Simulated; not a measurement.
# AlGaN$_{2}$: geometry relaxation

The run: geometry relaxation of AlGaN$_{2}$ (P3m1, 12 atoms in the cell). Method and program: DFT r2SCAN, scalar-relativistic, plane waves, PAW, no spin polarisation.

The structure derives from a Materials Project entry. It belongs to a series of runs on one base structure; here: 0 of 3 Ga sites taken by Cr, cell and atoms relaxed.

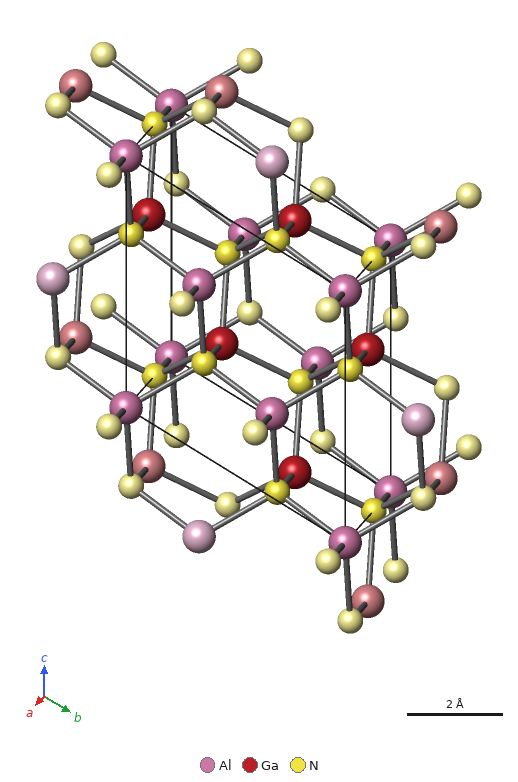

**Figure 1.** The input geometry (ball-and-stick view of the cell of the calculation, seen slightly off an axis; neighbours outside the cell are drawn fainter). An atom can appear more than once, as a periodic image. Near neighbours in the periodic cell (some may lie outside the picture): Al has 4 N at 1.89 to 1.90 Å; Ga has 4 N at 1.93 to 1.96 Å; N has 3 Al at 1.90 Å and 1 Ga at 1.96 Å; N has 1 Al at 1.89 Å and 3 Ga at 1.93 Å.

### Input
```yaml
crystal:
  lattice:
    - [0.0, 0.0, -5.0930501089]
    - [-4.7150461354, -2.7222331555, 0.0]
    - [0.0, 5.444466311, 0.0]
  atoms:
    - { symbol: Al, position: [0.0006874443, 0.3333333333, 0.6666666667] }
    - { symbol: Al, position: [0.0006874443, 0.6666666667, 0.3333333333] }
    - { symbol: Al, position: [0.0006874443, 0.0, 0.0] }
    - { symbol: Ga, position: [0.5026987943, 0.3333333333, 0.3333333333] }
    - { symbol: Ga, position: [0.5026987943, 0.6666666667, 1.0] }
    - { symbol: Ga, position: [0.5026987943, 1.0, 0.6666666667] }
    - { symbol: "N", position: [0.8877959003, 0.3333333333, 0.3333333333] }
    - { symbol: "N", position: [0.8877959003, 0.6666666667, 1.0] }
    - { symbol: "N", position: [0.8877959003, 1.0, 0.6666666667] }
    - { symbol: "N", position: [0.3724178511, 0.3333333333, 0.6666666667] }
    - { symbol: "N", position: [0.3724178511, 0.6666666667, 0.3333333333] }
    - { symbol: "N", position: [0.3724178511, 0.0, 0.0] }
basis:
  ecutwfc: 500
kpoints:
  mp_grid: { grid: [8, 12, 12] }
hamiltonian:
  xc: r2scan
scf:
  occupations: { method: gaussian, width: 0.1 }
output:
  forces: true
  stress: true
  eigenvalues: true
relax:
  adjacent_minimum: "off"
  f_tol: 0.015
  max_steps: 60
  cell: { stress_tol: 0.15 }
```

Run as:
```bash
dft run input.yaml --threads 2 --pin off --max-ram 5120MiB --backend cpu --events-out ev --progress --plain --runs-dir out
```

### What the program printed
```
Engine: dft, x86_64-unknown-linux-gnu
Pseudopotentials: kind: paw
Pseudopotential: Al, paw, valence charge 3, recommended cutoff 500 eV (meta_gga), Al.paw
Pseudopotential: Ga, paw, valence charge 13, recommended cutoff 500 eV (meta_gga), Ga.paw
Pseudopotential: N, paw, valence charge 5, recommended cutoff 500 eV (meta_gga), N.paw
Functional definition: r2SCAN
  parameter k0 = 0.174
  parameter k1 = 0.065
  parameter a1 = 4.9479
  exchange = r2scan_x(k0 = k0, k1 = k1, a1 = a1)
  correlation = r2scan_c
Crystal: 12 atoms, lattice volume = 130.743 Å³
Basis set: ecut = 500 eV, 3355 PW (Γ), exchange–correlation on 160×160×160 points (64 copies of the dense FFT grid, shifted against one another)
Bands: 51, of which v1, the nominal top of the filled ones, is band 39 counted from 1 (38 counted from 0)
Symmetry: 18 space group operations
Space group: P3m1 (ITA 156), of the structure as read, at distance tolerance 5.1e-5 Å
k-points: 131 of 1152 (time reversal used)
Non-local potential: Al, projectors of the file, l = 0: 2, l = 1: 2, l = 2: 1
Non-local potential: Ga, projectors of the file, l = 0: 2, l = 1: 2, l = 2: 3, l = 3: 1
Non-local potential: N, projectors of the file, l = 0: 2, l = 1: 2, l = 2: 1
PAW form: soft (Blöchl's): semilocal exchange-correlation on the pseudo side does not see the compensation charge
PAW frozen core: Al, regenerated for the run's functional (the file was generated under x = pbe(κ = 0.804, μ = 0.2195149727645171), c = pbe(β = 0.06672455060314922))
PAW frozen core: Ga, regenerated for the run's functional (the file was generated under x = pbe(κ = 0.804, μ = 0.2195149727645171), c = pbe(β = 0.06672455060314922))
PAW frozen core: N, regenerated for the run's functional (the file was generated under x = pbe(κ = 0.804, μ = 0.2195149727645171), c = pbe(β = 0.06672455060314922))
PAW one-centre angular grid: Al, 302 points (default); XC on 160 Gauss nodes
PAW one-centre angular grid: Ga, 590 points (default); XC on 160 Gauss nodes
PAW one-centre angular grid: N, 302 points (default); XC on 160 Gauss nodes
Initial density: superposition of atomic densities (neutral atoms: chi_scale 0, normalization atom), corrected by the library's trained network
Initial wavefunctions: pseudopotential atomic-orbital guess
Functional: x = r2scan, c = r2scan; τ floored in thin density (d = 2e-4 eV/Å³)
SCF iter   1: F=—  HF=-15314.225341 eV  |F-HF|=—  |Δ(HF+E_count)|=         —  Δρ=9.93e-3  dr2=7.82e-2  dr2_τ=7.46e-1  ethr=1.77e-3  ⟨swp⟩=6.9  Hψ=29047  notcnv=0  defer=71
preconditioner: auto → Resta (q_TF=auto, 2.503 Å⁻¹)  ε∞=3.9  [insulator: Δε(μ)=3.365 eV  Ē_g=16.752 eV  σ=0.100 eV  W_gap=1.00  n_scr=28 (ndim 8)  ℏωp=28.7 eV  f_vac=0.000  D(μ)=0.00/eV (n_scr^D=0)  ε∞_Penn≈3.9]
SCF iter   2: F=—  HF=-15314.528700 eV  |F-HF|=—  |Δ(HF+E_count)|=   3.03e-1  Δρ=5.37e-3  dr2=3.04e-2  dr2_τ=5.98e-4  ethr=1.00e-4  ⟨swp⟩=2.0  Hψ=13721  notcnv=0  defer=689
SCF iter   3: F=—  HF=-15314.524382 eV  |F-HF|=—  |Δ(HF+E_count)|=   4.32e-3  Δρ=3.11e-3  dr2=7.20e-3  dr2_τ=3.73e-4  ethr=3.90e-5  ⟨swp⟩=2.7  Hψ=11409  notcnv=0  defer=689
SCF iter   4: F=—  HF=-15314.523395 eV  |F-HF|=—  |Δ(HF+E_count)|=   9.88e-4  Δρ=3.50e-4  dr2=2.16e-4  dr2_τ=6.56e-5  ethr=9.23e-6  ⟨swp⟩=2.0  Hψ=11111  notcnv=0  defer=689
SCF iter   5: F=—  HF=-15314.523400 eV  |F-HF|=—  |Δ(HF+E_count)|=   5.30e-6  Δρ=1.88e-4  dr2=3.55e-5  dr2_τ=4.14e-6  ethr=2.76e-7  ⟨swp⟩=2.0  Hψ=11029  notcnv=0  defer=689
SCF iter   6: F=—  HF=-15314.523400 eV  |F-HF|=—  |Δ(HF+E_count)|=   2.86e-7  Δρ=8.13e-5  dr2=1.05e-5  dr2_τ=1.47e-6  ethr=4.55e-8  ⟨swp⟩=2.0  Hψ=11085  notcnv=0  defer=689
SCF iter   7: F=—  HF=-15314.523398 eV  |F-HF|=—  |Δ(HF+E_count)|=   2.03e-6  Δρ=2.04e-5  dr2=5.87e-7  dr2_τ=5.06e-8  ethr=1.34e-8  ⟨swp⟩=2.0  Hψ=8334  notcnv=0  defer=689
SCF iter   8: F=-15314.523398 eV  HF=-15314.523398 eV  |F-HF|=5.23e-8  |Δ(HF+E_count)|=   3.17e-9  Δρ=8.01e-6  dr2=9.81e-8  dr2_τ=5.73e-9  ethr=1.28e-10  ⟨swp⟩=11.3  Hψ=30808  notcnv=0
SCF 1 converged in 8 iterations: F = -15314.523398 eV  dr2 = 9.81e-8
  greatest PAW one-centre occupation: 0.995 electrons in one spin orbital (limit 2), on the Ga atom at site 5 (counted from 0), in its partial waves of l = 2
relax step   1: F+E_penalty+E_count = -15314.52339819 eV  Δ(F+E_penalty+E_count) = +0.000e0 eV  max|allowed force component| = 2.827e-3 eV/Å  Δτ_max = 0.0000 Å  P = +0.003 GPa  Ω = 130.743 Å³  (8 SCF iters, dr2 threshold 1.00e-7 eV, accepted)
Initial density: handed on by an earlier stage of this run
Initial wavefunctions: pseudopotential atomic-orbital guess (no wavefunctions were taken with the density)
iter 1 solved again at ethr=4.99e-8 eV; its pass at ethr=3.10e-3 eV (dr2=3.89e-5 eV) is discarded
SCF iter   1: F=—  HF=-15314.523400 eV  |F-HF|=—  |Δ(HF+E_count)|=         —  Δρ=8.04e-6  dr2=9.84e-8  dr2_τ=5.79e-9  ethr=4.99e-8  ⟨swp⟩=3.0  Hψ=46255  notcnv=0
preconditioner: auto → Resta (q_TF=auto, 2.503 Å⁻¹)  ε∞=4.0  [insulator: Δε(μ)=3.395 eV  Ē_g=16.620 eV  σ=0.100 eV  W_gap=1.00  n_scr=28 (ndim 8)  ℏωp=28.7 eV  f_vac=0.000  D(μ)=0.00/eV (n_scr^D=0)  ε∞_Penn≈4.0]
SCF iter   2: F=—  HF=-15314.523398 eV  |F-HF|=—  |Δ(HF+E_count)|=   1.49e-6  Δρ=3.40e-6  dr2=1.23e-8  dr2_τ=1.75e-9  ethr=1.26e-10  ⟨swp⟩=2.0  Hψ=11180  notcnv=0
SCF iter   3: F=—  HF=-15314.523398 eV  |F-HF|=—  |Δ(HF+E_count)|=   1.87e-9  Δρ=1.52e-6  dr2=2.52e-9  dr2_τ=1.39e-10  ethr=1.58e-11  ⟨swp⟩=1.0  Hψ=6681  notcnv=0
SCF iter   4: F=-15314.523398 eV  HF=-15314.523398 eV  |F-HF|=3.46e-11  |Δ(HF+E_count)|=  5.55e-10  Δρ=2.18e-7  dr2=6.44e-11  dr2_τ=4.56e-12  ethr=1.38e-12  ⟨swp⟩=6.8  Hψ=23304  notcnv=0
SCF 2 converged in 4 iterations: F = -15314.523398 eV  dr2 = 6.44e-11
relax step   2: F+E_penalty+E_count = -15314.52339823 eV  Δ(F+E_penalty+E_count) = -3.759e-8 eV  max|allowed force component| = 2.796e-3 eV/Å  Δτ_max = 0.0000 Å  P = +0.003 GPa  Ω = 130.743 Å³  stress off target by 1.13e-2 GPa  SCF on the basis re-selected at this cell (its energy is not comparable with the rows above)  (4 SCF iters)
```

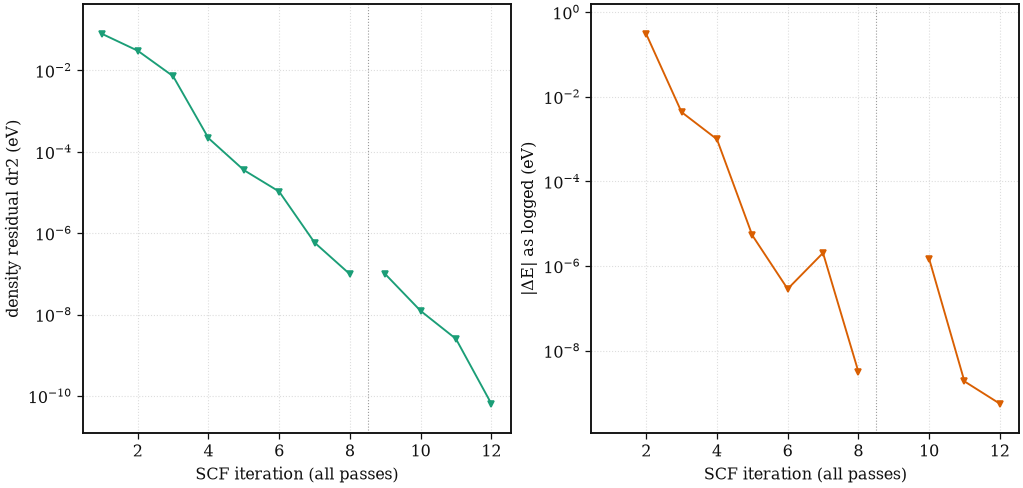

**Figure 2.** Convergence of the self-consistent field: density residual dr2 and size of the energy change against the SCF iteration. The dotted lines part the SCF passes of the relaxation: geometry steps, rejected trials and re-solves on a re-selected basis. The passes take 8 and 4 iterations.

```
basis re-selected at this cell: Δ(F+E_penalty+E_count) = -3.759e-8 eV, ΔP = -0.001 GPa vs the last step (what re-selecting the basis moved, of the pressure what is left beyond the Pulay correction that the steps carried, after the strain that the cell walked since its last selection, with what the two solves' SCF thresholds leave and, on support functions, any second-order correction that the steps lacked; it is no measure of the basis error at this ecutwfc). This SCF's stress stands 1.13e-2 GPa from its target on what of the cell is left free (relax.cell.stress_tol is 1.50e-1 GPa) and its largest allowed force component is 2.80e-3 eV/Å (relax.f_tol is 1.50e-2 eV/Å): within both
SCF converged after 4 iterations
Free energy (F): -15314.523398 eV
Harris-Foulkes:  -15314.523398 eV  (|F-HF|=3.46e-11)
Internal energy: -15314.523398 eV  (E = F + TS)
E sigma→0 (E₀):  -15314.523398 eV
Fermi energy:    10.015114 eV
--- Per-component energies (eV) ---
  E_band       = -34.075007
  E_kinetic    = 1223.129569
  E_local      = -7687.481961  (includes V_loc(G=0)·N_el)
  E_nonlocal   = 1592.187834
  E_hartree    = 3505.767200
  E_xc         = -662.037559
  E_vxc        = -788.640102  (∫ρ·V_xc dr)
  E_paw        = -8219.290050  (= ΣΔE_a)
  E_vpaw       = -1427.542012  (= ΣTr[D̂ρ^β])
  E_aug_tail   = -0.000018  (compensation charges beyond the density's cutoff)
  E_vtau       = 42.737688  (kinetic-family band-sum trace: ∫τ·v_τ [+ j·A + Jᵃ·Aᵃ] dr)
  E_ewald      = -5064.481492
  E_core_change = -2.316921  (= ΣΔE_core)
  E_smearing   = -0.000000  (= −TS)
  E_closure    = 0.000000  (closes the sum)
  Σ components = -15314.523398   (vs F -15314.523398, Δ=0.00e0)
--- Forces (eV/Å), atoms counted from 1 ---
  atom   1  Al    -0.00000000     0.00000000     0.00202523
  atom   2  Al    -0.00000000     0.00000000     0.00202523
  atom   3  Al    -0.00000000     0.00000000     0.00202523
  atom   4  Ga     0.00000000    -0.00000000     0.00252881
  atom   5  Ga     0.00000000    -0.00000000     0.00252881
  atom   6  Ga     0.00000000    -0.00000000     0.00252881
  atom   7  N      0.00000000     0.00000000    -0.00278817
  atom   8  N      0.00000000     0.00000000    -0.00278817
  atom   9  N      0.00000000     0.00000000    -0.00278817
  atom  10  N      0.00000000     0.00000000    -0.00173296
  atom  11  N      0.00000000     0.00000000    -0.00173296
  atom  12  N      0.00000000     0.00000000    -0.00173296
  max |Σ_I F_I| component: 9.87e-5 eV/Å
--- Stress (GPa, compression-positive) ---
       -0.001600       0.000000       0.000000
        0.000000      -0.001600       0.000000
        0.000000       0.000000       0.011339
  P = ⅓ Tr σ = 0.0027 GPa (0.027 kbar)
--- Band table (eV; the first three rows and the last of 131) ---
  k-point 0: bands = ["-8.1627", "-6.9607", "-6.9607", "-6.7977", "-6.1977", "-6.1977", "-5.2555", "-5.2555", "-5.1416", "-5.1416", "-5.0317", "-5.0317", "-4.9834", "-4.9834", "-4.9606", "-4.9606", "-4.4130", "-4.4130", "-4.3278", "-3.5006", "-3.5006", "1.6095", "3.1158", "3.1158", "3.1166", "3.1166", "4.2170", "4.2170", "5.3755", "5.3755", "5.5940", "5.5940", "5.6252", "5.6252", "7.1488", "7.1488", "8.1889", "8.3167", "8.3167", "11.7115", "13.8517", "13.8517", "14.5708", "17.3467", "17.3467", "17.3606", "17.3606", "17.8890", "17.8890", "18.8751", "19.6513"]
  k-point 1: bands = ["-8.1367", "-6.9686", "-6.9672", "-6.7884", "-6.2085", "-6.2062", "-5.2515", "-5.2506", "-5.1408", "-5.1403", "-5.0396", "-5.0365", "-4.9803", "-4.9767", "-4.9646", "-4.9608", "-4.4276", "-4.4222", "-4.3138", "-3.5192", "-3.5191", "1.6450", "2.8623", "2.9477", "3.3090", "3.3957", "4.2430", "4.2791", "5.1207", "5.1702", "5.7138", "5.7192", "5.8053", "5.8422", "7.0036", "7.1100", "8.0798", "8.2121", "8.2937", "11.8931", "13.9201", "13.9264", "14.7078", "17.1390", "17.2369", "17.2625", "17.2820", "17.8731", "17.9163", "18.7799", "19.4729"]
  k-point 2: bands = ["-8.0607", "-6.9958", "-6.9838", "-6.7616", "-6.2439", "-6.2267", "-5.2401", "-5.2344", "-5.1393", "-5.1357", "-5.0590", "-5.0436", "-4.9785", "-4.9754", "-4.9611", "-4.9598", "-4.4802", "-4.4411", "-4.2732", "-3.5691", "-3.5689", "1.7506", "2.6149", "2.9303", "3.4103", "3.6393", "4.3653", "4.5196", "4.7365", "4.9417", "5.9404", "5.9502", "6.1026", "6.1878", "6.6186", "6.9664", "7.6327", "8.1389", "8.2231", "12.3361", "14.0955", "14.1499", "15.0738", "16.5917", "16.9075", "16.9716", "17.1035", "17.8154", "18.0431", "18.4714", "19.0555"]
  k-point 130: bands = ["-7.1329", "-7.1329", "-7.1329", "-6.4338", "-6.4338", "-6.4338", "-5.1231", "-5.1231", "-5.1231", "-5.1121", "-5.1121", "-5.1121", "-4.9374", "-4.9374", "-4.9374", "-4.8323", "-4.8323", "-4.8323", "-4.2770", "-4.2770", "-4.2770", "2.7918", "2.7918", "2.7918", "3.3544", "3.3544", "3.3544", "6.1764", "6.1764", "6.1764", "6.6146", "6.6146", "6.6146", "6.6311", "6.6311", "6.6311", "6.9493", "6.9493", "6.9493", "14.0864", "14.0864", "14.0864", "14.4174", "14.4174", "14.4174", "17.1182", "17.1182", "17.1182", "18.3618", "18.3618", "18.3618"]
--- Relaxed structure (1 steps of the walk, 1 accepted, 1 SCFs on fresh bases) ---
  F+E_penalty+E_count = -15314.52339823 eV   max|allowed force component| = 2.796e-3 eV/Å   (the final SCF, on the basis selected at the relaxed cell)
  cell:  # Å, volume = 130.7432 Å³
    - [0.0, 0.0, -5.0930501089]
    - [-4.715046135387274, -2.722233155507347, 0.0]
    - [0.0, 5.444466311014694, 0.0]
  atoms:
    - { symbol: Al, position: [0.0006874443000000002, 0.3333333333333333, 0.6666666666666666] }
    - { symbol: Al, position: [0.0006874443000000002, 0.6666666666666666, 0.3333333333333333] }
    - { symbol: Al, position: [0.0006874443000000002, 0.0, 0.0] }
    - { symbol: Ga, position: [0.5026987943000001, 0.3333333333333333, 0.33333333333333337] }
    - { symbol: Ga, position: [0.5026987943000001, 0.6666666666666666, 1.0] }
    - { symbol: Ga, position: [0.5026987943000001, 1.0, 0.6666666666666666] }
    - { symbol: N, position: [0.8877959003000002, 0.3333333333333333, 0.33333333333333337] }
    - { symbol: N, position: [0.8877959003000002, 0.6666666666666666, 1.0] }
    - { symbol: N, position: [0.8877959003000002, 1.0, 0.6666666666666666] }
    - { symbol: N, position: [0.3724178511000001, 0.3333333333333333, 0.6666666666666666] }
    - { symbol: N, position: [0.3724178511000001, 0.6666666666666666, 0.3333333333333333] }
    - { symbol: N, position: [0.3724178511000001, 0.0, 0.0] }
```

### Trajectory as extended XYZ (Å, eV, eV/Å), 2 frames, from step=1 to step=2
```
12
Lattice="0.0000 0.0000 -5.0930 -4.7150 -2.7222 0.0000 0.0000 5.4445 0.0000" Properties=species:S:1:pos:R:3:forces:R:3 step=1 energy=-15314.52340 pressure_GPa=0.00
Al   -1.5717    2.7222   -0.0035    0.0000   0.0000   0.0020
Al   -3.1434    0.0000   -0.0035    0.0000   0.0000   0.0020
Al    0.0000    0.0000   -0.0035    0.0000   0.0000   0.0020
Ga   -1.5717    0.9074   -2.5603    0.0000   0.0000   0.0025
Ga   -3.1434    3.6296   -2.5603    0.0000   0.0000   0.0025
Ga   -4.7150    0.9074   -2.5603    0.0000   0.0000   0.0025
N    -1.5717    0.9074   -4.5216    0.0000   0.0000  -0.0028
N    -3.1434    3.6296   -4.5216    0.0000   0.0000  -0.0028
N    -4.7150    0.9074   -4.5216    0.0000   0.0000  -0.0028
N    -1.5717    2.7222   -1.8967    0.0000   0.0000  -0.0017
N    -3.1434    0.0000   -1.8967    0.0000   0.0000  -0.0017
N     0.0000    0.0000   -1.8967    0.0000   0.0000  -0.0017
12
Lattice="0.0000 0.0000 -5.0930 -4.7150 -2.7222 0.0000 0.0000 5.4445 0.0000" Properties=species:S:1:pos:R:3:forces:R:3 step=2 energy=-15314.52340 pressure_GPa=0.00
Al   -1.5717    2.7222   -0.0035    0.0000   0.0000   0.0020
Al   -3.1434    0.0000   -0.0035    0.0000   0.0000   0.0020
Al    0.0000    0.0000   -0.0035    0.0000   0.0000   0.0020
Ga   -1.5717    0.9074   -2.5603    0.0000   0.0000   0.0025
Ga   -3.1434    3.6296   -2.5603    0.0000   0.0000   0.0025
Ga   -4.7150    0.9074   -2.5603    0.0000   0.0000   0.0025
N    -1.5717    0.9074   -4.5216    0.0000   0.0000  -0.0028
N    -3.1434    3.6296   -4.5216    0.0000   0.0000  -0.0028
N    -4.7150    0.9074   -4.5216    0.0000   0.0000  -0.0028
N    -1.5717    2.7222   -1.8967    0.0000   0.0000  -0.0017
N    -3.1434    0.0000   -1.8967    0.0000   0.0000  -0.0017
N     0.0000    0.0000   -1.8967    0.0000   0.0000  -0.0017
```

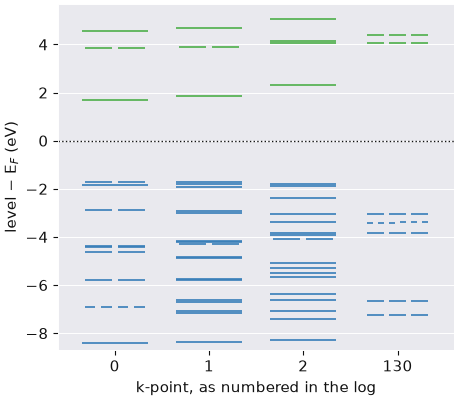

**Figure 3.** Kohn–Sham levels near the Fermi level (dotted) at the few k-points that the log prints; levels within 0.02 eV of each other stand side by side. Among these points the highest filled and lowest empty levels are 3.39 eV apart, which is the gap on the mesh.

### Summary

```csv
quantity,value
outcome,converged
space group (tolerance 0.01 Å),P3m1 (156)
electrons treated,78
free energy,−15314.5234 eV
Fermi energy,10.015 eV
gap on the k-point mesh,3.39 eV
pressure,0.00 GPa
final volume,130.74 Å³
largest force (length of the vector) at the end,0.003 eV/Å
final cell,"a = 5.093 Å, b = 5.444 Å, c = 5.444 Å, α = 120.00°, β = 90.00°, γ = 90.00°"
hardware,"2 threads of Intel Xeon @ 2.90GHz (Ice Lake), 32 GiB of memory available, shared host"
wall time,3.5 min (CPU time 6.8 min)
peak memory,1.2 GiB
```
